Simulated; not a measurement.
# C3H3AlN2: a spread of methods and bases, part 2 of 2

Gaussian basis; the settings change from run to run.

## (6) PBE0-DH/cc-pVTZ-DK

This run has high accuracy.

in.yaml reads:

```yaml
crystal:
  periodic: [false, false, false]
  atoms:
    - {symbol: C, position_ang: [-1.005639, -0.788550, 0.841580]}
    - {symbol: Al, position_ang: [0.275468, 0.180727, -0.212288]}
    - {symbol: C, position_ang: [2.003902, -0.514704, -0.701182]}
    - {symbol: N, position_ang: [3.029152, -0.969374, -0.971443]}
    - {symbol: C, position_ang: [-0.067080, 1.954798, -0.880722]}
    - {symbol: N, position_ang: [-0.312642, 3.015809, -1.261298]}
    - {symbol: H, position_ang: [-0.635443, -1.770883, 1.140368]}
    - {symbol: H, position_ang: [-1.936388, -0.926786, 0.282781]}
    - {symbol: H, position_ang: [-1.262929, -0.227335, 1.745102]}
basis:
  gaussian: {orbitals: cc-pVTZ-DK}
hamiltonian: {xc: {name: PBE0-DH}}
accuracy: high
```

Run with:

```sh
$ dft run in.yaml --threads 4 --pin off --events-out ev --progress --plain --max-ram 10444MiB
```

Log, cut to the lines that bear on the results:

```text
Functional definition: PBE0-DH
  name "PBE0-DH"
  cite "Brémond & Adamo, J. Chem. Phys. 135, 024106 (2011) doi:10.1063/1.3604569"
  cite "Perdew, Burke & Ernzerhof, Phys. Rev. Lett. 77, 3865 (1996) doi:10.1103/PhysRevLett.77.3865"
[...]
3835 factors; integrals over basis functions are off by at most 1.3e-8 eV
[...]
mean field -12738.67234853 eV, -468.1375742262 hartree, gradient 2.9e-8 eV, S^2 0.000000; 0 other end points of the search recorded, 0 dependent functions left out
10 core orbitals not correlated: weight in the atoms' cores, before any rotation towards them, 1.000 or more for the frozen orbitals, at most 0.000 for the correlated occupied ones
reference -12738.67235053 eV, -468.1375742997 hartree; 14, 14 occupied and 202, 202 virtual orbitals, 3835 factors
second order -31.05820530 eV of doubles, -0.00000000 eV of singles
Total energy: -12742.55462619 eV, -468.2802452988 hartree
Relativity: scalar
```

Run time: 8 s. Hardware: 4 threads of Intel Xeon Platinum 8488C, shared host; peak memory 1.3 GiB.

## (7) PBE0/x2c-TZVPPall

Options: charge +1, multiplicity 2, high accuracy, the search for lower states set to off.

Edit in.yaml of step 6 so:

```diff
@@ -13,4 +13,8 @@
 basis:
-  gaussian: {orbitals: cc-pVTZ-DK}
-hamiltonian: {xc: {name: PBE0-DH}}
+  gaussian: {orbitals: x2c-TZVPPall}
+total_charge: 1
+magnetization: {spin_polarized: true, initial_magnetization: 1}
+hamiltonian: {xc: {name: PBE0}}
 accuracy: high
+scf: {lower_state_search: off}
+output: {forces: true}
```

Launched as before.

Log, cut to the lines that bear on the results:

```text
Functional definition: PBE0
  name "PBE0"
  cite "Adamo & Barone, J. Chem. Phys. 110, 6158 (1999) doi:10.1063/1.478522"
  cite "Perdew, Burke & Ernzerhof, Phys. Rev. Lett. 77, 3865 (1996) doi:10.1103/PhysRevLett.77.3865"
  parent pbe
[...]
3992 factors; integrals over basis functions are off by at most 2.1e-7 eV
[...]
mean field -12731.80600802 eV, -467.8852408666 hartree, gradient 7.7e-8 eV, S^2 0.764300; 0 other end points of the search recorded, 0 dependent functions left out
[...]
reference -12731.80601105 eV, -467.8852409779 hartree; 24, 23 occupied and 215, 216 virtual orbitals, 3992 factors
Total energy: -12731.80601105 eV, -467.8852409779 hartree
Relativity: scalar
Atom 0 at    -1.005639    -0.788550     0.841580 Å, force    -1.980873    -1.438700     1.601124 eV/Å
Atom 1 at     0.275468     0.180727    -0.212288 Å, force     1.389321     1.077027    -1.158542 eV/Å
Atom 2 at     2.003902    -0.514704    -0.701182 Å, force    -1.175517     0.007067     0.550793 eV/Å
Atom 3 at     3.029152    -0.969374    -0.971443 Å, force     0.833535    -0.243010    -0.278972 eV/Å
Atom 4 at    -0.067080     1.954798    -0.880722 Å, force    -0.238676    -1.110475     0.632163 eV/Å
Atom 5 at    -0.312642     3.015809    -1.261298 Å, force    -0.072662     0.844172    -0.360613 eV/Å
Atom 6 at    -0.635443    -1.770883     1.140368 Å, force     0.621898     0.014347    -0.292643 eV/Å
Atom 7 at    -1.936388    -0.926786     0.282781 Å, force     0.184356     0.293241    -0.623419 eV/Å
Atom 8 at    -1.262929    -0.227335     1.745102 Å, force     0.438618     0.556331    -0.069891 eV/Å
Dipole moment:    -0.902227    -0.689158     0.746963 e Å
Checks for a lower state left out: stability, starts, cluster_reference, orbital_swaps, neighbouring_geometries, increment
```

Wall time 15 s (4 threads of Intel Xeon Platinum 8488C, shared host); peak memory 1.4 GiB.

Largest force 2.925 eV/Å, ⟨S²⟩ 0.764.

## (8) B2PLYP/cc-pVDZ

Edit in.yaml of step 7 so:

```diff
@@ -13,8 +13,4 @@
 basis:
-  gaussian: {orbitals: x2c-TZVPPall}
-total_charge: 1
-magnetization: {spin_polarized: true, initial_magnetization: 1}
-hamiltonian: {xc: {name: PBE0}}
-accuracy: high
-scf: {lower_state_search: off}
+  gaussian: {orbitals: cc-pVDZ}
+hamiltonian: {xc: {name: B2PLYP}}
 output: {forces: true}
```

Same command.

Log, cut to the lines that bear on the results:

```text
Functional definition: B2PLYP
  name "B2PLYP"
  cite "Grimme, J. Chem. Phys. 124, 034108 (2006) doi:10.1063/1.2148954"
  cite "Becke, Phys. Rev. A 38, 3098 (1988) doi:10.1103/PhysRevA.38.3098"
  cite "Lee, Yang & Parr, Phys. Rev. B 37, 785 (1988) doi:10.1103/PhysRevB.37.785"
[...]
984 factors; integrals over basis functions are off by at most 9.0e-4 eV
[...]
mean field -12720.81780053 eV, -467.4814316894 hartree, gradient 4.2e-6 eV, S^2 0.000000; 0 other end points of the search recorded, 0 dependent functions left out
10 core orbitals not correlated: weight in the atoms' cores, before any rotation towards them, 1.000 or more for the frozen orbitals, at most 0.000 for the correlated occupied ones
reference -12720.81796569 eV, -467.4814377589 hartree; 14, 14 occupied and 79, 79 virtual orbitals, 984 factors
second order -25.61794407 eV of doubles, -0.00000000 eV of singles
[...]
Total energy: -12727.73481059 eV, -467.7356271206 hartree
Atom 0 at    -1.005639    -0.788550     0.841580 Å, force     0.030213    -0.017700    -0.001922 eV/Å
Atom 1 at     0.275468     0.180727    -0.212288 Å, force     0.032688     0.020995    -0.029113 eV/Å
Atom 2 at     2.003902    -0.514704    -0.701182 Å, force    -2.059098     0.909200     0.545803 eV/Å
Atom 3 at     3.029152    -0.969374    -0.971443 Å, force     2.303230    -1.017680    -0.609021 eV/Å
Atom 4 at    -0.067080     1.954798    -0.880722 Å, force     0.484962    -2.123842     0.766022 eV/Å
Atom 5 at    -0.312642     3.015809    -1.261298 Å, force    -0.546488     2.381337    -0.856476 eV/Å
Atom 6 at    -0.635443    -1.770883     1.140368 Å, force     0.098210    -0.280890     0.088828 eV/Å
Atom 7 at    -1.936388    -0.926786     0.282781 Å, force    -0.266650    -0.034090    -0.159500 eV/Å
Atom 8 at    -1.262929    -0.227335     1.745102 Å, force    -0.077067     0.162671     0.255378 eV/Å
Dipole moment:    -0.566743    -0.437031     0.471604 e Å
```

It took 2 s on 4 threads of Intel Xeon Platinum 8488C, shared host.

Largest force 2.591 eV/Å, dipole 4.12 D.

## (9) SVWN5/def2-TZVPD

This run has the search for lower states set to full.

Edit in.yaml of step 8 so:

```diff
@@ -13,4 +13,4 @@
 basis:
-  gaussian: {orbitals: cc-pVDZ}
-hamiltonian: {xc: {name: B2PLYP}}
-output: {forces: true}
+  gaussian: {orbitals: def2-TZVPD}
+hamiltonian: {xc: {name: SVWN5}}
+scf: {lower_state_search: full}
```

Launched as before.

Log:

```text
Functional definition: SVWN5
  name "SVWN5"
  cite "Dirac, Proc. Camb. Phil. Soc. 26, 376 (1930) doi:10.1017/S0305004100016108"
  cite "Slater, Phys. Rev. 81, 385 (1951) doi:10.1103/PhysRev.81.385"
  cite "Vosko, Wilk & Nusair, Can. J. Phys. 58, 1200 (1980) doi:10.1139/p80-159"
  exchange = slater_x
  correlation = vwn5_c
1297 factors; their error is unknown
mean field evaluation 1: about -12637.3961 eV, gradient 9.5e1 eV
mean field evaluation 2: about -12580.8103 eV, gradient 1.7e2 eV
mean field evaluation 4: about -12656.9154 eV, gradient 1.3e1 eV
mean field evaluation 8: about -12657.3074 eV, gradient 3.0e-1 eV
mean field evaluation 16: about -12657.2855 eV, gradient 1.2e-3 eV
mean field -12657.28549805 eV, -465.1466626372 hartree, gradient 2.1e-5 eV, S^2 0.000000; 0 other end points of the search recorded, 0 dependent functions left out
reference -12657.28555700 eV, -465.1466648036 hartree; 24, 24 occupied and 231, 231 virtual orbitals, 1297 factors
Total energy: -12657.28555700 eV, -465.1466648036 hartree
```

Wall time 1 s (4 threads of Intel Xeon Platinum 8488C, shared host).

## (10) SVWN5/6-31G

Set apart from the defaults: the search for lower states set to off.

Edit in.yaml of step 9 so:

```diff
@@ -13,4 +13,4 @@
 basis:
-  gaussian: {orbitals: def2-TZVPD}
+  gaussian: {orbitals: 6-31G}
 hamiltonian: {xc: {name: SVWN5}}
-scf: {lower_state_search: full}
+scf: {lower_state_search: off}
```

Same command.

Log, cut to the lines that bear on the results:

```text
Functional definition: SVWN5
  name "SVWN5"
  cite "Dirac, Proc. Camb. Phil. Soc. 26, 376 (1930) doi:10.1017/S0305004100016108"
  cite "Slater, Phys. Rev. 81, 385 (1951) doi:10.1103/PhysRev.81.385"
  cite "Vosko, Wilk & Nusair, Can. J. Phys. 58, 1200 (1980) doi:10.1139/p80-159"
[...]
879 factors; integrals over basis functions are off by at most 1.9e-4 eV
[...]
mean field -12651.47351576 eV, -464.9330762274 hartree, gradient 2.8e-6 eV, S^2 0.000000; 0 other end points of the search recorded, 0 dependent functions left out
reference -12651.47355291 eV, -464.9330775925 hartree; 24, 24 occupied and 40, 40 virtual orbitals, 879 factors
Total energy: -12651.47355291 eV, -464.9330775925 hartree
Checks for a lower state left out: stability, starts, cluster_reference, orbital_swaps, neighbouring_geometries, increment
```

Wall time 0.3 s (4 threads of Intel Xeon Platinum 8488C, shared host).

## (11) The runs in one table

```
             level  charge  multiplicity               geometry  functions  energy (eV)   time
r2SCANh/def2-TZVPP       0             1                relaxed        239   -12734.480   12 s
    revPBE0/6-31G*       0             1                 shaken        100   -12731.477  1.3 s
 B3LYP5/def2-TZVPP       0             1                relaxed        239   -12735.156  2.2 s
r2SCAN0/def2-TZVPP      -1             2  relaxed, point charge        239   -12732.982  5.5 s
PBE0-DH/cc-pVTZ-DK       0             1                relaxed        226   -12742.555    8 s
 PBE0/x2c-TZVPPall       1             2                relaxed        239   -12731.806   15 s
    B2PLYP/cc-pVDZ       0             1                relaxed        103   -12727.735    2 s
  SVWN5/def2-TZVPD       0             1                relaxed        255   -12657.286    1 s
       SVWN5/6-31G       0             1                relaxed         64   -12651.474  0.3 s
```

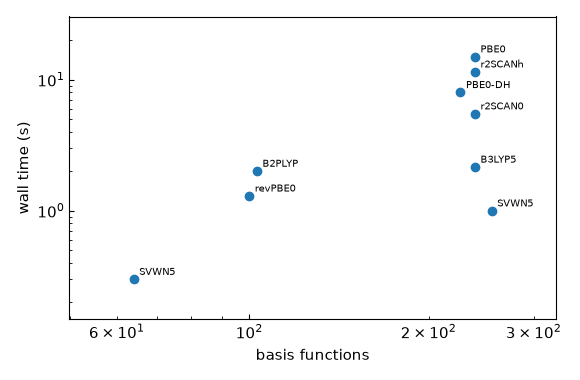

Wall time against the number of basis functions (shared host).

## (12) Outcome

What follows sums up all 2 parts.

| quantity | value |
| --- | --- |
| runs | 9 |
| quickest | SVWN5/6-31G, 0.3 s |
| slowest | PBE0/x2c-TZVPPall, 15 s |
| spread of total energies, same state and geometry | 91.1 eV |
| dipole, same state and geometry | 4.12 to 4.35 D |

**Reading.** Run time spans a factor of 50, from SVWN5/6-31G to PBE0/x2c-TZVPPall. The jobs differ in tasks and options as well as level. The totals spread over 91 eV; they can't be compared across methods or bases. Some of these runs are scalar-relativistic and others not, which shifts the totals of all-electron atoms past neon by eV; core potentials, where a basis has them, take the core out of the total altogether. At the PBE0-D4/def2-TZVP geometry and in the same state, runs without warnings or point charges leave forces up to 2.59 eV/Å (B2PLYP/cc-pVDZ), against 9.7 eV/Å where the atoms were moved. At that geometry and state the dipole changes by 6 % between the lowest and highest value.
